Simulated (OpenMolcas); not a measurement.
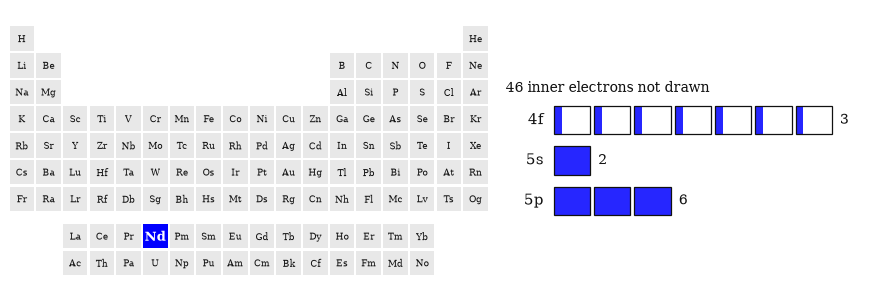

Left, the place of neodymium in the periodic table; right, the outer shells of the leading configuration of the lowest level: a box for each of the 2l + 1 orbitals, shaded by the share of the shell that is filled, with the electron count at the right.

**Nd³⁺: multiconfigurational calculation (part 1 of 2)**

System: Nd³⁺, among 6 point charges of −1.5 e at 2.23 Å, trigonal prism (D3h), axial distortion 1.17, whose field is part of the energies.
Method: state-averaged CASSCF, active space 3 electrons in the shell 4f, basis ANO-RCC-VDZP, DKH2 scalar Hamiltonian, spin-orbit coupling by RASSI with atomic mean-field integrals (OpenMolcas).

Input file:
```
&GATEWAY
Coord
1

Nd 0.0 0.0 0.0
Basis=ANO-RCC-VDZP
Group=NoSym
NoMove
AngMom=0.0 0.0 0.0
AMFI
XField
6 Angstrom 0
1.879654 0.000000 1.199917 -1.500000
-0.939827 1.627828 1.199917 -1.500000
-0.939827 -1.627828 1.199917 -1.500000
1.879654 0.000000 -1.199917 -1.500000
-0.939827 1.627828 -1.199917 -1.500000
-0.939827 -1.627828 -1.199917 -1.500000
&SEWARD
&RASSCF
FileOrb=start.orb
Symmetry=1
Spin=4
nActEl=3 0 0
Inactive=27
Ras2=7
CIRoot=35 35 1
SDav=35
CIMx=300
Iter=120 100
PrWF=0.3
OrbListing=Nothing
MaxOrb=0
>>> COPY $Project.JobIph JOB001
&RASSCF
FileOrb=start.orb
Symmetry=1
Spin=2
nActEl=3 0 0
Inactive=27
Ras2=7
CIRoot=112 112 1
SDav=112
CIMx=300
Iter=120 100
PrWF=0.3
OrbListing=Nothing
MaxOrb=0
CIOnly
>>> COPY $Project.JobIph JOB002
&RASSI
NrOfJobIphs=2 35 89
1 2 3 4 5 6 7 8 9 10 11 12 13 14 15 16 17 18 19 20 21 22 23 24 25 26 27
28 29 30 31 32 33 34 35
1 2 3 4 5 6 7 8 9 10 11 12 13 14 15 16 17 18 19 20 21 22 23 24 25 26 27
28 29 30 31 32 33 34 35 36 37 38 39 40 41 42 43 44 45 46 47 48 49 50 51
52 53 54 55 56 57 58 59 60 61 62 63 64 65 66 67 68 69 70 71 72 73 74 75
76 77 78 79 80 81 82 83 84 85 86 87 88 89
IphNames
JOB001
JOB002
EJob
SpinOrbit
DIPRint=1.0
SOCoupling=1000.0
Subsets=2
Property=9
'ANGMOM' 1 'ANGMOM' 2 'ANGMOM' 3 'MLTPL  1' 1 'MLTPL  1' 2 'MLTPL  1' 3
'AMFI' 1 'AMFI' 2 'AMFI' 3
SOProperty=3
'ANGMOM' 1 'ANGMOM' 2 'ANGMOM' 3
```

The file start.orb holds starting orbitals from an earlier step. A driver script formed the levels outside the program, from RASSI's spin-orbit matrix and the active-space energies, averaged over the components of each term or state.

Hardware: 1 CPU thread, shared host.

Run as:
```bash
OMP_NUM_THREADS=1 MOLCAS_MEM=2252 MOLCAS_PROJECT=a pymolcas a.inp > a.log  # once for each step of the input, in one work folder
```

Log (extracts):
```
--- SEWARD ---
Basis set label: ND.ANO-RCC...7S6P4D2F1G.

      Electronic valence basis set:
      ------------------
      Associated Effective Charge  60.000000 au
      Associated Actual Charge     60.000000 au
      Nuclear Model: Point charge

      Shell  nPrim  nBasis  Cartesian Spherical Contaminant
         s      25       7        X
         p      22       6        X
         d      15       4                 X
         f      11       2                 X
         g       4       1                 X
                  Relativistic Douglas-Kroll-Hess integrals:
                    - DKH order of Hamiltonian: 2
                    - DKH order of Properties : 0
                  Atomic mean-field integrals
--- RASSCF ---
Wave function specifications:
      -----------------------------

      Number of closed shell electrons          54
      Number of electrons in active shells       3
      Max number of holes in RAS1 space          0
      Max nr of electrons in RAS3 space          0
      Number of inactive orbitals               27
      Number of active orbitals                  7
      Number of secondary orbitals              34
      Spin quantum number                      1.5
      State symmetry                             1
Orbital specifications:
      -----------------------

      Symmetry species                           1
                                                 a
      Frozen orbitals                            0
      Inactive orbitals                         27
      Active orbitals                            7
      RAS1 orbitals                              0
      RAS2 orbitals                              7
      RAS3 orbitals                              0
      Secondary orbitals                        34
      Deleted orbitals                           0
      Number of basis functions                 68
      Number of CSFs                            35
      Number of root(s) required                35
      Iter CI   SX   CI       RASSCF       Energy    max ROT     max BLB   max BLB  Level Ln srch  Step   QN
          iter iter root      energy       change     param      element    value   shift minimum  type update
 Nr of preliminary CI iterations:   1
      Total energies have been shifted. Add                -9000.00 au
        1   1   10    0  -620.98951619    0.00E+00  -7.39E-02   25  40 1 -2.11E-01*  0.52   0.00    SX    NO
        2   1   10    0  -621.07962204   -9.01E-02* -2.10E-02   21  50 1  5.61E-02*  0.74   0.00    SX    NO
        3   1    8    0  -621.08623112   -6.61E-03*  5.31E-03   26  43 1 -2.20E-02*  0.70   0.00    SX    NO
        4   1    8    0  -621.08708324   -8.52E-04*  2.98E-03   26  43 1 -1.22E-02*  0.71   0.00    SX    NO
        5   1    7    0  -621.08726799   -1.85E-04*  2.81E-03   26  43 1 -6.90E-03*  0.71   1.95    LS   YES
        6   1    7    0  -621.08732585   -5.79E-05* -7.79E-04   20  49 1 -2.35E-03*  0.71   1.01    QN   YES
        7   1    7    0  -621.08733825   -1.24E-05*  2.69E-04   26  41 1  7.94E-04*  0.71   1.09    QN   YES
        8   1    6    0  -621.08733986   -1.61E-06*  1.27E-04   25  37 1 -2.92E-04*  0.71   1.47    LS   YES
        9   1    6    0  -621.08734005   -1.85E-07*  3.46E-05   21  50 1  1.59E-04*  0.71   1.00    QN   YES
       10   1    5    0  -621.08734008   -3.21E-08* -1.28E-05   25  37 1 -2.83E-05   0.71   1.15    QN   YES
       11   1    4    0  -621.08734008   -2.09E-09  -7.35E-06   27  42 1 -9.50E-06   0.71   1.32    QN   YES
      Convergence after 11 iterations
       12   1    4    0  -621.08734008   -3.35E-10  -7.35E-06   22  51 1 -3.41E-06   0.71   1.32    QN   YES
      Natural orbitals and occupation numbers for root  1
      sym 1:   0.786736   0.090843   0.909157   0.213264   0.786736   0.213264   0.000000
      Natural orbitals and occupation numbers for root  2
      sym 1:   0.000000   0.213503   0.786497   0.091108   0.786497   0.213503   0.908892
      Natural orbitals and occupation numbers for root  3
      sym 1:   0.916010   0.243015   0.326935   0.741916   0.669781   0.087205   0.015140
::    RASSCF root number  1 Total energy:  -9621.15446850
::    RASSCF root number  2 Total energy:  -9621.15439480
::    RASSCF root number  3 Total energy:  -9621.15423497
::    RASSCF root number  4 Total energy:  -9621.15423497
::    RASSCF root number  5 Total energy:  -9621.15416974
::    RASSCF root number  6 Total energy:  -9621.15416974
::    RASSCF root number  7 Total energy:  -9621.15386110
::    RASSCF root number  8 Total energy:  -9621.15386110
::    RASSCF root number  9 Total energy:  -9621.15370695
::    RASSCF root number 10 Total energy:  -9621.15348929
::    RASSCF root number 11 Total energy:  -9621.15348929
::    RASSCF root number 12 Total energy:  -9621.15296255
::    RASSCF root number 13 Total energy:  -9621.15296223
::    RASSCF root number 14 Total energy:  -9621.08810945
::    RASSCF root number 15 Total energy:  -9621.08809879
::    RASSCF root number 16 Total energy:  -9621.08777728
::    RASSCF root number 17 Total energy:  -9621.08777728
::    RASSCF root number 18 Total energy:  -9621.08737970
::    RASSCF root number 19 Total energy:  -9621.08670048
::    RASSCF root number 20 Total energy:  -9621.08670048
::    RASSCF root number 21 Total energy:  -9621.08646801
::    RASSCF root number 22 Total energy:  -9621.04998357
::    RASSCF root number 23 Total energy:  -9621.04997016
::    RASSCF root number 24 Total energy:  -9621.04997016
::    RASSCF root number 25 Total energy:  -9621.04973457
::    RASSCF root number 26 Total energy:  -9621.04973456
::    RASSCF root number 27 Total energy:  -9621.04900065
::    RASSCF root number 28 Total energy:  -9621.04900065
::    RASSCF root number 29 Total energy:  -9621.04823644
::    RASSCF root number 30 Total energy:  -9621.04819598
--- RASSCF ---
Wave function specifications:
      -----------------------------

      Number of closed shell electrons          54
      Number of electrons in active shells       3
      Max number of holes in RAS1 space          0
      Max nr of electrons in RAS3 space          0
      Number of inactive orbitals               27
      Number of active orbitals                  7
      Number of secondary orbitals              34
      Spin quantum number                      0.5
      State symmetry                             1
Orbital specifications:
      -----------------------

      Symmetry species                           1
                                                 a
      Frozen orbitals                            0
      Inactive orbitals                         27
      Active orbitals                            7
      RAS1 orbitals                              0
      RAS2 orbitals                              7
      RAS3 orbitals                              0
      Secondary orbitals                        34
      Deleted orbitals                           0
      Number of basis functions                 68
      Number of CSFs                           112
      Number of root(s) required               112
      Iter CI   SX   CI       RASSCF       Energy    max ROT     max BLB   max BLB  Level Ln srch  Step   QN
          iter iter root      energy       change     param      element    value   shift minimum  type update
 Nr of preliminary CI iterations:   1
        1   1    0    0 -9620.98674742    0.00E+00   0.00E+00   33  58 1 -7.50E-03*  0.00   0.00    SX    NO
      Natural orbitals and occupation numbers for root  1
      sym 1:   0.414396   0.389339   0.460486   0.429480   0.460486   0.389339   0.456473
      Natural orbitals and occupation numbers for root  2
      sym 1:   0.458394   0.389589   0.458829   0.432041   0.458394   0.389589   0.413163
      Natural orbitals and occupation numbers for root  3
      sym 1:   0.406776   0.417918   0.418786   0.505579   0.410960   0.418804   0.421177
::    RASSCF root number  1 Total energy:  -9621.08866857
::    RASSCF root number  2 Total energy:  -9621.08864401
::    RASSCF root number  3 Total energy:  -9621.08862019
::    RASSCF root number  4 Total energy:  -9621.08862019
::    RASSCF root number  5 Total energy:  -9621.08840035
::    RASSCF root number  6 Total energy:  -9621.08840035
::    RASSCF root number  7 Total energy:  -9621.08813274
::    RASSCF root number  8 Total energy:  -9621.08813274
::    RASSCF root number  9 Total energy:  -9621.08808210
::    RASSCF root number 10 Total energy:  -9621.08808210
::    RASSCF root number 11 Total energy:  -9621.08801485
::    RASSCF root number 12 Total energy:  -9621.06728823
::    RASSCF root number 13 Total energy:  -9621.06728823
::    RASSCF root number 14 Total energy:  -9621.06701568
::    RASSCF root number 15 Total energy:  -9621.06700565
::    RASSCF root number 16 Total energy:  -9621.06661048
::    RASSCF root number 17 Total energy:  -9621.06661048
::    RASSCF root number 18 Total energy:  -9621.06621310
::    RASSCF root number 19 Total energy:  -9621.06621310
::    RASSCF root number 20 Total energy:  -9621.06606283
::    RASSCF root number 21 Total energy:  -9621.05564237
::    RASSCF root number 22 Total energy:  -9621.05563685
::    RASSCF root number 23 Total energy:  -9621.05563685
::    RASSCF root number 24 Total energy:  -9621.05562899
::    RASSCF root number 25 Total energy:  -9621.05562899
::    RASSCF root number 26 Total energy:  -9621.05562187
::    RASSCF root number 27 Total energy:  -9621.05560612
::    RASSCF root number 28 Total energy:  -9621.05552490
::    RASSCF root number 29 Total energy:  -9621.05552490
::    RASSCF root number 30 Total energy:  -9621.05518207
```

(Continued in part 2.) Outcome of the run: converged.

Cost: the OpenMolcas run behind this took 31 s (wall time) on one thread (processor not recorded).
